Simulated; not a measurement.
# AlN: response to strain

Aim: deform AlN (equal xx and yy strain of +1 %) and compute stress, forces and field gradients with LAPW, PAW and all-electron datasets made for the crystal.

Computed with an electronic-structure code (DFT PBE, scalar-relativistic, unless a step's input says otherwise).

## (1) The starting structure

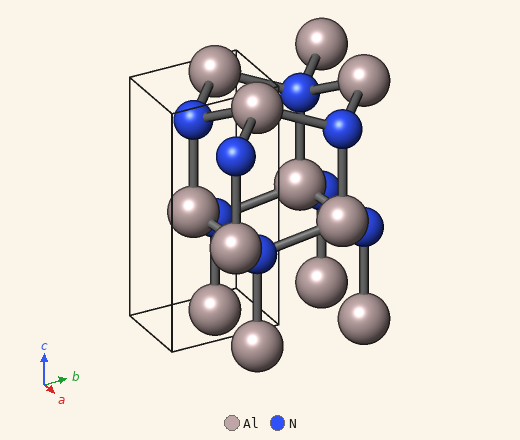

The starting structure, seen slightly off an axis (aluminium light grey, nitrogen blue). 2×2×1 cells are drawn. Atoms on the faces are drawn again on the opposite ones.

Coordinates:

```cif
data_structure
_symmetry_space_group_name_H-M 'P 1'
_symmetry_Int_Tables_number 1
_cell_length_a 3.1110
_cell_length_b 3.1110
_cell_length_c 4.9780
_cell_angle_alpha 90.000
_cell_angle_beta 90.000
_cell_angle_gamma 120.000
_cell_volume 41.72
loop_
_atom_site_label
_atom_site_type_symbol
_atom_site_fract_x
_atom_site_fract_y
_atom_site_fract_z
_atom_site_occupancy
Al1 Al 0.33333 0.66667 0.00000 1
Al2 Al 0.66667 0.33333 0.50000 1
N1 N 0.33333 0.66667 0.38500 1
N2 N 0.66667 0.33333 0.88500 1
```

Atoms are numbered in the order of the input: Al1, Al2, N3, N4.

## (2) After the deformation

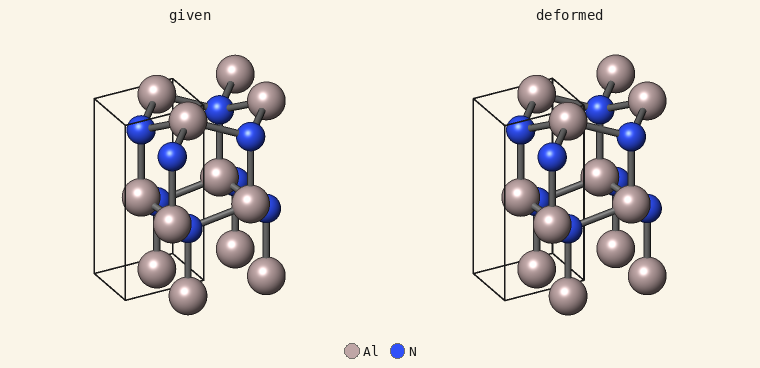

Given and deformed, at one scale.

Space group P6_3mc before, P6_3mc after.

## (3) All-electron LAPW

Contents of input.yaml:

```yaml
crystal:
  lattice:
    - [3.1421121731, 0.0, 0.0]
    - [-1.5710560866, 2.7211489634, 0.0]
    - [0.0, 0.0, 4.978]
  atoms:
    - { symbol: Al, position: [0.3333333333, 0.6666666667, 0.0] }
    - { symbol: Al, position: [0.6666666667, 0.3333333333, 0.5] }
    - { symbol: "N", position: [0.3333333333, 0.6666666667, 0.385] }
    - { symbol: "N", position: [0.6666666667, 0.3333333333, 0.885] }
kpoints:
  mp_grid: { grid: [11, 11, 6] }
  band_path:
    path:
      - [0.0, 0.0, 0.0]
      - [0.5, 0.0, 0.0]
      - [0.3333333333, 0.3333333333, 0.0]
      - [0.0, 0.0, 0.0]
      - [0.0, 0.0, 0.5]
      - [0.5, 0.0, 0.5]
      - [0.3333333333, 0.3333333333, 0.5]
      - [0.0, 0.0, 0.5]
      - [0.5, 0.0, 0.5]
    npoints: 5
scf:
  occupations: { method: fermi_dirac, width: 0.02 }
hamiltonian:
  xc: pbe
  pseudopotentials: { kind: all_electron, lapw: { basis_error: 0.001 } }
output:
  forces: true
  stress: true
  eigenvalues: true
```

Launch:

```
$ dft run input.yaml --threads 1 --pin off --max-ram 4096MiB --backend cpu --events-out ev --progress --plain --runs-dir out
```

Standard output, shortened:

```text
LAPW: plane waves up to 9.896 Å⁻¹, error target 1.0e-3 eV per atom; small_component_spin mean_spin; N in spheres of 0.914 Å, 7 of its electrons in bands, Dirac shells []; Al in spheres of 0.989 Å, 11 of its electrons in bands, Dirac shells []
[...]
Pseudopotentials: kind: all_electron
Pseudopotential: Al, LAPW, valence charge 11, Koelling and Harmon's equation, gaussian nucleus
Pseudopotential: N, LAPW, valence charge 7, Koelling and Harmon's equation, gaussian nucleus
Functional definition: PBE
[...]
Crystal: 4 atoms, lattice volume = 42.563 Å³
Basis set: ecut = 373.0854416254556 eV, 687 PW (Γ), exchange–correlation at level 2
Bands: 22, of which v1, the nominal top of the filled ones, is band 18 counted from 1 (17 counted from 0)
Symmetry: 12 space group operations
Space group: P63mc (ITA 186), of the structure as read, at distance tolerance 3.5e-5 Å
k-points: 64 of 726 (time reversal used)
[...]
SCF iter   1: F=—  HF=-16205.497052 eV  |F-HF|=—  |Δ(HF+E_count)|=         —  Δρ=1.47e-1  dr2=1.11e1  ethr=3.07e-2  ⟨swp⟩=2.0  Hψ=9632  notcnv=0
[...]
the basis was enlarged: its passes take 702.5 KiB over the memory plan, 1 of 1 planned eigensolver slots
[...]
SCF iter   8: F=-16200.813816 eV  HF=-16200.813816 eV  |F-HF|=9.24e-10  |Δ(HF+E_count)|=   3.75e-7  Δρ=7.94e-6  dr2=2.65e-8  ethr=1.06e-9  ⟨swp⟩=3.0  Hψ=4359  notcnv=0
[...]
NSCF: frozen V_eff on 41 k-points
SCF converged after 8 iterations
Free energy (F): -16200.813816 eV
[...]
E sigma→0 (E₀):  -16200.813816 eV
Fermi energy:    10.526687 eV
[...]
--- Forces (eV/Å), atoms counted from 1 ---
  atom   1  Al    -0.00000000    -0.00000000     0.07523315
  atom   2  Al     0.00000000     0.00000000     0.07523315
  atom   3  N     -0.00000000    -0.00000000    -0.07525068
  atom   4  N      0.00000000     0.00000000    -0.07525068
[...]
--- Stress (GPa, compression-positive) ---
       -0.938732      -0.000000      -0.000000
       -0.000000      -0.938732       0.000000
       -0.000000       0.000000       1.365323
  P = ⅓ Tr σ = -0.1707 GPa (-1.707 kbar)
--- Band table (eV; the first three rows and the last of 64) ---
  k-point 0: bands = ["-365.2749", "-365.2749", "-92.2291", "-92.2281", "-53.7093", "-53.6990", "-53.6878", "-53.6878", "-53.6860", "-53.6860", "-6.6216", "-4.4877", "2.5929", "7.5374", "7.5374", "8.2132", "8.2132", "8.5407", "12.5047", "14.8608", "19.0042", "19.3634"]
[...]
```

It took 47 s on 1 thread of Arm Neoverse V1, shared host; peak memory 0.39 GiB.

Read from it: pressure -0.17 GPa; gap 3.96 eV, direct at Γ; largest force 0.075 eV/Å.

## (4) PAW with frozen cores

Contents of input.yaml:

```yaml
crystal:
  lattice:
    - [3.1421121731, 0.0, 0.0]
    - [-1.5710560866, 2.7211489634, 0.0]
    - [0.0, 0.0, 4.978]
  atoms:
    - { symbol: Al, position: [0.3333333333, 0.6666666667, 0.0] }
    - { symbol: Al, position: [0.6666666667, 0.3333333333, 0.5] }
    - { symbol: "N", position: [0.3333333333, 0.6666666667, 0.385] }
    - { symbol: "N", position: [0.6666666667, 0.3333333333, 0.885] }
kpoints:
  mp_grid: { grid: [11, 11, 6] }
scf:
  occupations: { method: fermi_dirac, width: 0.02 }
hamiltonian:
  xc: pbe
  pseudopotentials: { kind: paw }
output:
  forces: true
  stress: true
  eigenvalues: true
  efg: { contact_densities: true }
```

Launch:

```
$ dft run input.yaml --threads 1 --pin off --max-ram 4096MiB --backend cpu --events-out ev --progress --plain --runs-dir out
```

Standard output:

```text
Engine: dft
Pseudopotentials: kind: paw
Pseudopotential: Al, paw, valence charge 3, recommended cutoff 420 eV (normal)
Pseudopotential: N, paw, valence charge 5, recommended cutoff 420 eV (normal)
Functional definition: PBE
  parameter kappa = 0.804
  parameter beta = 0.06672455060314922
  exchange = pbe_x(kappa = kappa, mu = beta*pi^2/3)
  correlation = pbe_c(beta = beta)
Crystal: 4 atoms, lattice volume = 42.563 Å³
Basis set: ecut = 420 eV, 833 PW (Γ), exchange–correlation on 48×48×72 points (8 copies of the dense FFT grid, shifted against one another)
Bands: 12, of which v1, the nominal top of the filled ones, is band 8 counted from 1 (7 counted from 0)
Symmetry: 12 space group operations
Space group: P63mc (ITA 186), of the structure as read, at distance tolerance 3.5e-5 Å
k-points: 64 of 726 (time reversal used)
Non-local potential: Al, projectors of the file, l = 0: 2, l = 1: 2, l = 2: 1
Non-local potential: N, projectors of the file, l = 0: 2, l = 1: 2, l = 2: 1
PAW form: soft (Blöchl's): semilocal exchange-correlation on the pseudo side does not see the compensation charge
PAW one-centre angular grid: Al, 110 points (default); XC on 64 Gauss nodes
PAW one-centre angular grid: N, 110 points (default); XC on 64 Gauss nodes
Initial density: superposition of atomic densities (neutral atoms: chi_scale 0, normalization atom), corrected by the library's trained network
Initial wavefunctions: pseudopotential atomic-orbital guess
Functional: x = pbe(κ = 0.804, μ = 0.2195149727645171), c = pbe(β = 0.06672455060314922)
SCF iter   1: F=—  HF=-1848.504030 eV  |F-HF|=—  |Δ(HF+E_count)|=         —  Δρ=8.39e-4  dr2=1.27e-4  ethr=1.77e-3  ⟨swp⟩=6.4  Hψ=5229  notcnv=0
preconditioner: auto → none  [insulator: Δε(μ)=3.955 eV  Ē_g=12.986 eV  σ=0.020 eV  W_gap=1.00  n_scr=8 (ndim 8)  ℏωp=22.8 eV  f_vac=0.000  D(μ)=0.00/eV (n_scr^D=0)  ε∞_Penn≈4.1]
SCF iter   2: F=—  HF=-1848.504312 eV  |F-HF|=—  |Δ(HF+E_count)|=   2.82e-4  Δρ=4.07e-4  dr2=1.96e-5  ethr=7.95e-7  ⟨swp⟩=2.3  Hψ=1851  notcnv=0
SCF iter   3: F=—  HF=-1848.504224 eV  |F-HF|=—  |Δ(HF+E_count)|=   8.88e-5  Δρ=7.16e-5  dr2=1.09e-6  ethr=1.23e-7  ⟨swp⟩=2.3  Hψ=1265  notcnv=0
iter 4 did not close the SCF: its close was put off for the readings that it lacked (scf_convergence_deferred on its scf_iter line)
SCF iter   4: F=-1848.504226 eV  HF=-1848.504226 eV  |F-HF|=9.94e-9  |Δ(HF+E_count)|=   2.18e-6  Δρ=9.69e-6  dr2=1.74e-8  ethr=6.79e-9  ⟨swp⟩=2.0  Hψ=1213  notcnv=0
iter 5 did not close the SCF: its close was put off for the readings that it lacked (scf_convergence_deferred on its scf_iter line)
SCF iter   5: F=-1848.504226 eV  HF=-1848.504226 eV  |F-HF|=2.29e-10  |Δ(HF+E_count)|=   1.19e-8  Δρ=1.58e-6  dr2=6.26e-10  ethr=1.09e-10  ⟨swp⟩=2.9  Hψ=1416  notcnv=0
SCF iter   6: F=-1848.504226 eV  HF=-1848.504226 eV  |F-HF|=2.96e-12  |Δ(HF+E_count)|=  5.32e-11  Δρ=2.28e-7  dr2=8.84e-12  ethr=3.91e-12  ⟨swp⟩=1.0  Hψ=2218  notcnv=0
SCF 1 converged in 6 iterations: F = -1848.504226 eV  dr2 = 8.84e-12
SCF converged after 6 iterations
Free energy (F): -1848.504226 eV
Harris-Foulkes:  -1848.504226 eV  (|F-HF|=2.96e-12)
Internal energy: -1848.504226 eV  (E = F + TS)
E sigma→0 (E₀):  -1848.504226 eV
Fermi energy:    9.022462 eV
--- Per-component energies (eV) ---
  E_band       = 27.949513
  E_kinetic    = 317.338764
  E_local      = -451.588429  (includes V_loc(G=0)·N_el)
  E_nonlocal   = 110.478419
  E_hartree    = 156.686281
  E_xc         = -203.258316
  E_vxc        = -215.393004  (∫ρ·V_xc dr)
  E_paw        = -1190.056995  (= ΣΔE_a)
  E_vpaw       = -46.258968  (= ΣTr[D̂ρ^β])
  E_aug_tail   = 0.000196  (compensation charges beyond the density's cutoff)
  E_ewald      = -588.104146
  E_smearing   = -0.000000  (= −TS)
  E_closure    = -0.000000  (closes the sum)
  Σ components = -1848.504226   (vs F -1848.504226, Δ=0.00e0)
--- Forces (eV/Å), atoms counted from 1 ---
  atom   1  Al    -0.00000000    -0.00000000     0.07434782
  atom   2  Al     0.00000000     0.00000000     0.07434782
  atom   3  N      0.00000000     0.00000000    -0.07436897
  atom   4  N     -0.00000000    -0.00000000    -0.07436897
  max |Σ_I F_I| component: 4.23e-5 eV/Å
--- Stress (GPa, compression-positive) ---
       -0.847931       0.000000       0.000000
       -0.000000      -0.847931       0.000000
        0.000000      -0.000000       1.445565
  P = ⅓ Tr σ = -0.0834 GPa (-0.834 kbar)
--- PAW observables at the nuclei: V_zz in 10²¹ V/m², potentials from the cell's mean, atoms counted from 1 ---
  atom   1  Al V_zz =    +0.603723   η = 0.0000   by run symmetry: allowed
            electrostatic potential = -1230.923923 V   contact ρ = 10081.510489 e/Å³
  atom   2  Al V_zz =    +0.603723   η = 0.0000   by run symmetry: allowed
            electrostatic potential = -1230.923923 V   contact ρ = 10081.510489 e/Å³
  atom   3  N  V_zz =    -0.165304   η = 0.0000   by run symmetry: allowed
            electrostatic potential = -516.385511 V   contact ρ = 1412.722083 e/Å³
  atom   4  N  V_zz =    -0.165304   η = 0.0000   by run symmetry: allowed
            electrostatic potential = -516.385511 V   contact ρ = 1412.722083 e/Å³
--- Band table (eV; the first three rows and the last of 64) ---
  k-point 0: bands = ["-8.1103", "-5.9839", "1.1013", "6.0387", "6.0387", "6.7115", "6.7115", "7.0396", "10.9972", "13.3652", "17.5030", "17.8724"]
  k-point 1: bands = ["-8.0045", "-6.1881", "1.4660", "6.0811", "6.0811", "6.4318", "6.6641", "6.6641", "11.4991", "13.4391", "17.3210", "17.8405"]
  k-point 2: bands = ["-7.6981", "-6.6753", "2.4239", "5.1464", "6.1991", "6.1991", "6.5358", "6.5358", "12.4498", "13.5231", "17.0251", "17.8907"]
  k-point 63: bands = ["-5.6687", "-5.6687", "2.0473", "2.0473", "3.3580", "3.3580", "6.2049", "6.2049", "13.9883", "13.9883", "15.1216", "15.1216"]
```

Run time: 3.9 s. Hardware: 1 thread of Arm Neoverse V1, shared host; peak memory 0.33 GiB.

This run gives: pressure -0.08 GPa; gap on the k mesh 3.96 eV; largest force 0.074 eV/Å; Vzz Al1 0.60 (η = 0.00), N3 -0.17 (η = 0.00) (10²¹ V/m²).

## (5) All-electron PAW on datasets made for the crystal

input.yaml, as its differences from that of step 4:

```diff
@@ -16,3 +16,3 @@
   xc: pbe
-  pseudopotentials: { kind: paw }
+  pseudopotentials: { kind: all_electron, datasets: crystal }
 output:
```

Launch:

```
$ dft run input.yaml --threads 1 --pin off --max-ram 4096MiB --backend cpu --events-out ev --progress --plain --runs-dir out
```

Standard output, shortened:

```text
[...]
Pseudopotentials: kind: all_electron
Pseudopotential: Al, paw, valence charge 11, recommended cutoff 360 eV (normal), Koelling and Harmon's equation, gaussian nucleus
Pseudopotential: N, paw, valence charge 5, recommended cutoff 360 eV (normal), Koelling and Harmon's equation, gaussian nucleus
Functional definition: PBE
[...]
Crystal: 4 atoms, lattice volume = 42.563 Å³
Basis set: ecut = 360 eV, 639 PW (Γ), exchange–correlation on 54×54×90 points (8 copies of the dense FFT grid, shifted against one another)
Bands: 12, of which v1, the nominal top of the filled ones, is band 8 counted from 1 (7 counted from 0)
Symmetry: 12 space group operations
Space group: P63mc (ITA 186), of the structure as read, at distance tolerance 3.5e-5 Å
k-points: 64 of 726 (time reversal used)
[...]
        0.000000       0.000000       1.362940
  P = ⅓ Tr σ = -0.1729 GPa (-1.729 kbar)
  It holds what live shells' own plane waves past their cutoff add
--- PAW observables at the nuclei: V_zz in 10²¹ V/m², potentials from the cell's mean, atoms counted from 1 ---
  atom   1  Al V_zz =    +0.616700   η = 0.0000   by run symmetry: allowed
            electrostatic potential = -1230.726889 V   contact ρ = 10087.593862 e/Å³
  atom   2  Al V_zz =    +0.616700   η = 0.0000   by run symmetry: allowed
            electrostatic potential = -1230.726889 V   contact ρ = 10087.593862 e/Å³
  atom   3  N  V_zz =    -0.157091   η = 0.0000   by run symmetry: allowed
            electrostatic potential = -516.425635 V   contact ρ = 1412.970116 e/Å³
  atom   4  N  V_zz =    -0.157091   η = 0.0000   by run symmetry: allowed
            electrostatic potential = -516.425635 V   contact ρ = 1412.970116 e/Å³
--- Band table (eV; the first three rows and the last of 64) ---
  k-point 0: bands = ["-6.6217", "-4.4878", "2.5928", "7.5373", "7.5373", "8.2131", "8.2131", "8.5406", "12.5046", "14.8606"]
[...]
```

It took 14 s on 1 thread of Arm Neoverse V1, shared host; peak memory 0.6 GiB.

Read from it: pressure -0.17 GPa; gap on the k mesh 3.96 eV; largest force 0.075 eV/Å; Vzz Al1 0.62 (η = 0.00), N3 -0.16 (η = 0.00) (10²¹ V/m²).

## (6) Stress and forces compared

Stress (GPa, compression positive):

```csv
method,xx,yy,zz,yz,xz,xy
LAPW,-0.94,-0.94,1.37,0.00,0.00,0.00
PAW,-0.85,-0.85,1.45,0.00,0.00,0.00
crystal datasets,-0.94,-0.94,1.36,0.00,0.00,0.00
```

Forces (eV/Å):

```
atom  LAPW x  LAPW y  LAPW z  PAW x  PAW y   PAW z  crystal datasets x  crystal datasets y  crystal datasets z
 Al1   0.000   0.000   0.075  0.000  0.000   0.074               0.000               0.000               0.075
 Al2   0.000   0.000   0.075  0.000  0.000   0.074               0.000               0.000               0.075
  N3   0.000   0.000  -0.075  0.000  0.000  -0.074               0.000               0.000              -0.075
  N4   0.000   0.000  -0.075  0.000  0.000  -0.074               0.000               0.000              -0.075
```

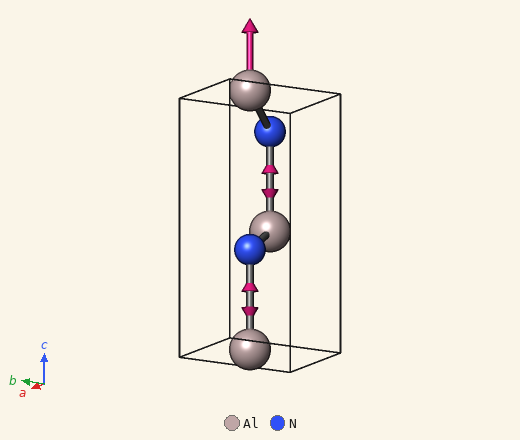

Forces of the LAPW run as arrows; the longest is 0.075 eV/Å.

```
          method  pressure (GPa)  gap on the k mesh (eV)  largest force (eV/Å)  Vzz Al1 (10²¹ V/m²)  Vzz N3 (10²¹ V/m²)  SCF cycles, all passes
            LAPW           -0.17                    3.96                 0.075                    –                   –                       8
             PAW           -0.08                    3.96                 0.074                 0.60               -0.17                       6
crystal datasets           -0.17                    3.96                 0.075                 0.62               -0.16                       8
```

## (7) Summary of results

| quantity | value |
| --- | --- |
| pressure | LAPW -0.17, PAW -0.08, crystal datasets -0.17 GPa |
| largest shear or deviatoric stress (LAPW) | 1.54 GPa |

In words: The largest part of the stress beyond the pressure is 1.54 GPa in size, in the zz component; the atoms are carried along and not relaxed. No run of the undeformed cell stands beside it, so the pressure holds what the given cell had before the change. PAW: stress within 0.09 GPa of LAPW, forces within 1 meV/Å. Crystal datasets: stress within 0.01 GPa of LAPW, forces within 1 meV/Å.
